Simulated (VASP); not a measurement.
# The crystal structure of FeGe

FeGe, hexagonal, space group P6/mmm (No. 191), a = 5.104 Å and c = 4.230 Å. Cell and atoms were relaxed with PBEsol+U in VASP.

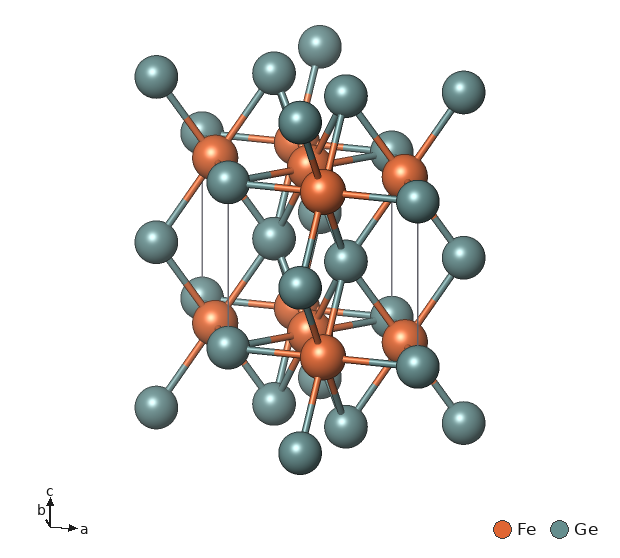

Atoms beyond the cell are drawn where they complete the neighbours of those inside.

Each Fe has six Ge neighbours, 2.55–2.58 Å away. Each Ge is bound to six Fe. Taken together, the bonds run through the whole crystal in three dimensions.

The conventional cell holds 3 formula units in 95.4 Å³, which makes a density of 6.71 g/cm³.

Cost of the run (VASP, cell relaxation, PBEsol+U, spin-polarised, FeGe, 6 atoms, k-mesh 8×8×10, cutoff 450 eV): 2.4 min of wall time on 4 MPI ranks of Intel Xeon 6975P-C (Granite Rapids), shared host.
